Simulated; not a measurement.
**Field-gradient calculation, with input and output: ZnAu**

ZnAu (Pm-3m, 2 atoms in the cell), computed with DFT, PBE, plane-wave PAW, default files, scalar-relativistic, no spin polarisation.

The structure derives from an entry of the Crystallography Open Database. Figures and captions count atoms from 1; the log counts them from 0 in places.

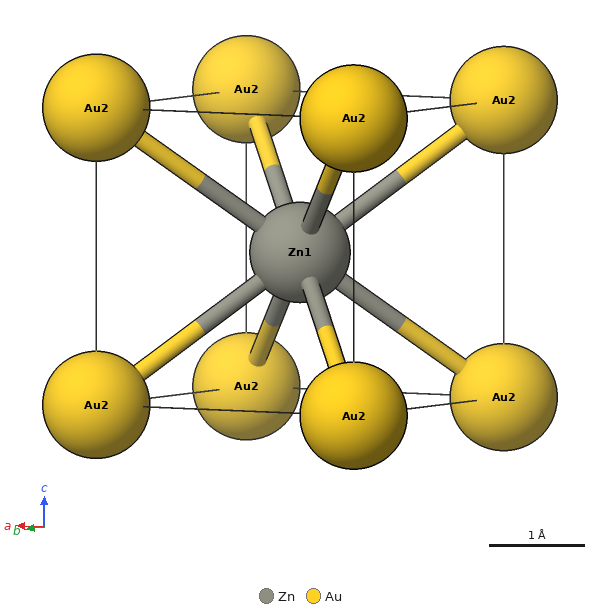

**Figure 1.** The structure as given in the input (ball-and-stick view of the cell of the calculation, seen at an oblique angle; atoms are numbered from 1 in the order of the input). Near neighbours in the crystal (not all of them lie inside the picture): Zn has 8 Au at 2.73 Å; Au has 8 Zn at 2.73 Å.

**Summary**

- outcome: converged
- space group (tolerance 0.01 Å): Pm-3m (221)
- electrons treated: 31
- free energy: −16468.7696 eV
- Fermi energy: 17.090 eV
- pressure: 4.72 GPa
- field gradient V_zz (10²¹ V/m²): zero at all sites
- largest force (length of the vector): under 0.001 eV/Å
- hardware: 1 thread of Arm Neoverse N1, 54 GiB of memory available, shared host
- wall time: 7.9 s
- peak memory: 0.39 GiB

The program warns: the field gradients leave out spin–orbit coupling. Spin–orbit coupling is left out, which matters for Au.

**Input file**
```yaml
crystal:
  lattice:
    - [3.147, 0.0, 0.0]
    - [0.0, 3.147, 0.0]
    - [0.0, 0.0, 3.147]
  atoms:
    - { symbol: Zn, position: [0.5, 0.5, 0.5] }
    - { symbol: Au, position: [0.0, 0.0, 0.0] }
kpoints:
  mp_grid: { grid: [10, 10, 10] }
scf:
  occupations: { method: fermi_dirac, width: 0.05 }
hamiltonian:
  xc: pbe
  pseudopotentials: { kind: paw }
output:
  forces: true
  stress: true
  populations: true
  efg:
    quadrupole_moments_barn: { Zn: 0.122, Au: 0.547 }
    contact_densities: true
```

Launched with:
```bash
dft run input.yaml --threads 1 --pin off --max-ram 3072MiB --backend cpu --events-out ev --progress --plain --runs-dir out
```

**Log**
```
Au: output.efg is read without spin–orbit coupling, which moves field gradients at and beside such atoms by some per cent and up to a factor of two; PAW files take it under magnetization.noncollinear and magnetization.spin_orbit
Engine: dft, aarch64-unknown-linux-gnu
Pseudopotentials: kind: paw
Pseudopotential: Zn, paw, valence charge 12, recommended cutoff 420 eV (normal), Zn.paw
Pseudopotential: Au, paw, valence charge 19, recommended cutoff 420 eV (normal), Au.paw
Functional definition: PBE
  parameter kappa = 0.804
  parameter beta = 0.06672455060314922
  exchange = pbe_x(kappa = kappa, mu = beta*pi^2/3)
  correlation = pbe_c(beta = beta)
Crystal: 2 atoms, lattice volume = 31.167 Å³
Basis set: ecut = 420 eV, 619 PW (Γ), exchange–correlation on 48×48×48 points (8 copies of the dense FFT grid, shifted against one another)
Bands: 20, of which v1, the nominal top of the filled ones, is band 16 counted from 1 (15 counted from 0)
Symmetry: 48 space group operations
Space group: Pm-3m (ITA 221), of the structure as read, at distance tolerance 3.1e-5 Å
k-points: 56 of 1000
Non-local potential: Zn, projectors of the file, l = 0: 2, l = 1: 2, l = 2: 3, l = 3: 1
Non-local potential: Au, projectors of the file, l = 0: 3, l = 1: 2, l = 2: 2, l = 3: 1
PAW form: soft (Blöchl's): semilocal exchange-correlation on the pseudo side does not see the compensation charge
PAW one-centre angular grid: Zn, 590 points (default); XC on 64 Gauss nodes
PAW one-centre angular grid: Au, 590 points (default); XC on 64 Gauss nodes
Initial density: superposition of atomic densities (neutral atoms: chi_scale 0, normalization atom), corrected by the library's trained network
Initial wavefunctions: pseudopotential atomic-orbital guess
Functional: x = pbe(κ = 0.804, μ = 0.2195149727645171), c = pbe(β = 0.06672455060314922)
SCF iter   1: F=—  HF=-16468.768602 eV  |F-HF|=—  |Δ(HF+E_count)|=         —  Δρ=1.61e-3  dr2=6.69e-4  ethr=1.77e-3  ⟨swp⟩=5.4  Hψ=4744  notcnv=0
preconditioner: auto → none  [insulator: Δε(μ)=0.199 eV  Ē_g=12.738 eV  σ=0.050 eV  W_gap=0.54  n_scr=6 (ndim 8)  ℏωp=31.9 eV  f_vac=0.000  D(μ)=0.47/eV (n_scr^D=0)  ε∞_Penn≈7.3]
SCF iter   2: F=—  HF=-16468.769597 eV  |F-HF|=—  |Δ(HF+E_count)|=   9.96e-4  Δρ=9.31e-4  dr2=1.96e-4  ethr=2.16e-6  ⟨swp⟩=2.1  Hψ=2392  notcnv=0
SCF iter   3: F=—  HF=-16468.769579 eV  |F-HF|=—  |Δ(HF+E_count)|=   1.81e-5  Δρ=4.83e-4  dr2=1.75e-5  ethr=6.33e-7  ⟨swp⟩=2.1  Hψ=1460  notcnv=0
SCF iter   4: F=—  HF=-16468.769605 eV  |F-HF|=—  |Δ(HF+E_count)|=   2.59e-5  Δρ=2.04e-4  dr2=5.99e-6  ethr=5.64e-8  ⟨swp⟩=2.0  Hψ=1732  notcnv=0
iter 5 did not close the SCF: its close was put off for the readings that it lacked (scf_convergence_deferred on its scf_iter line)
SCF iter   5: F=-16468.769606 eV  HF=-16468.769606 eV  |F-HF|=2.64e-8  |Δ(HF+E_count)|=   4.14e-7  Δρ=1.46e-5  dr2=4.92e-8  ethr=1.93e-8  ⟨swp⟩=2.0  Hψ=1674  notcnv=0
SCF iter   6: F=-16468.769606 eV  HF=-16468.769606 eV  |F-HF|=1.31e-9  |Δ(HF+E_count)|=  5.97e-10  Δρ=7.27e-6  dr2=5.22e-9  ethr=1.59e-10  ⟨swp⟩=3.4  Hψ=4028  notcnv=0
SCF 1 converged in 6 iterations: F = -16468.769606 eV  dr2 = 5.22e-9
  greatest PAW one-centre occupation: 1.000 electrons in one spin orbital (limit 2), on the Au atom at site 1 (counted from 0), in its partial waves of l = 0
```

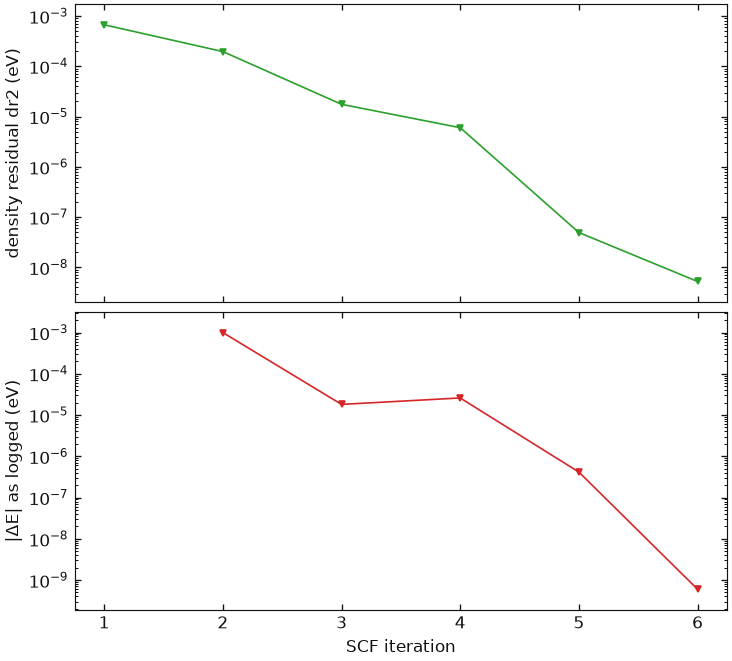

**Figure 2.** Convergence of the self-consistent field: density residual dr2 and size of the energy change against the SCF iteration. The residual falls at every step.

```
SCF converged after 6 iterations
Free energy (F): -16468.769606 eV
Harris-Foulkes:  -16468.769606 eV  (|F-HF|=1.31e-9)
Internal energy: -16468.765743 eV  (E = F + TS)
E sigma→0 (E₀):  -16468.767674 eV
Entropy (-TS):   -0.003863 eV (-1.932 meV/atom)
Fermi energy:    17.090114 eV
--- Per-component energies (eV) ---
  E_band       = -166.465434
  E_kinetic    = 736.447128
  E_local      = -3250.152268  (includes V_loc(G=0)·N_el)
  E_nonlocal   = 685.921640
  E_hartree    = 1373.437319
  E_xc         = -366.245624
  E_vxc        = -328.662986  (∫ρ·V_xc dr)
  E_paw        = -11533.459007  (= ΣΔE_a)
  E_vpaw       = -756.894588  (= ΣTr[D̂ρ^β])
  E_aug_tail   = 0.000992  (compensation charges beyond the density's cutoff)
  E_ewald      = -4114.715922
  E_smearing   = -0.003863  (= −TS)
  E_closure    = -0.000000  (closes the sum)
  Σ components = -16468.769606   (vs F -16468.769606, Δ=0.00e0)
--- Forces (eV/Å), atoms counted from 1 ---
  atom   1  Zn     0.00000000    -0.00000000     0.00000000
  atom   2  Au    -0.00000000    -0.00000000     0.00000000
  max |Σ_I F_I| component: 2.22e-29 eV/Å
--- Stress (GPa, compression-positive) ---
        4.722973       0.000000       0.000000
       -0.000000       4.722973       0.000000
        0.000000       0.000000       4.722973
  P = ⅓ Tr σ = 4.7230 GPa (47.230 kbar)
--- PAW observables at the nuclei: V_zz in 10²¹ V/m², potentials from the cell's mean, atoms counted from 1 ---
  atom   1  Zn V_zz =    -0.000000   η = 0.0000   by run symmetry: forbidden   C_q = -0.0000 MHz
            electrostatic potential = -3953.569846 V   contact ρ = 166605.510107 e/Å³
  atom   2  Au V_zz =    +0.000000   η = 0.0000   by run symmetry: forbidden   C_q = +0.0000 MHz
            electrostatic potential = -16458.179849 V   contact ρ = 13078669.179918 e/Å³
--- Band table (eV; the first three rows and the last of 56) ---
  k-point 0: bands = ["-89.1171", "-40.5358", "-40.5358", "-40.5358", "6.4398", "8.9429", "8.9429", "9.6376", "9.6376", "9.6376", "11.6334", "11.6334", "13.3250", "13.3250", "13.3250", "22.0487", "22.0487", "22.0487", "25.9293", "29.1432"]
  k-point 1: bands = ["-89.1170", "-40.5397", "-40.5355", "-40.5355", "6.6174", "8.9818", "8.9954", "9.6356", "9.6356", "9.6523", "11.6044", "11.6815", "13.1921", "13.1921", "13.3102", "20.7696", "22.3817", "22.3817", "26.6602", "28.9604"]
  k-point 2: bands = ["-89.1167", "-40.5499", "-40.5348", "-40.5348", "7.1344", "9.0889", "9.1309", "9.6317", "9.6317", "9.6915", "11.5233", "11.8053", "12.8690", "12.8690", "13.2708", "18.6174", "23.3048", "23.3048", "27.2416", "28.5040"]
  k-point 55: bands = ["-89.1142", "-40.5694", "-40.5694", "-40.5694", "9.3679", "9.3679", "9.3679", "9.9776", "9.9776", "10.6242", "10.6242", "10.6242", "13.9559", "13.9559", "18.4650", "20.6504", "20.8189", "20.8189", "20.8189", "22.9592"]
--- Löwdin populations: 2 sites ---
  site symbol       q [e]
     0     Zn     11.1622
     1     Au     19.1687
  spilling = 0.021584 (of n_electrons = 31.000000)
```
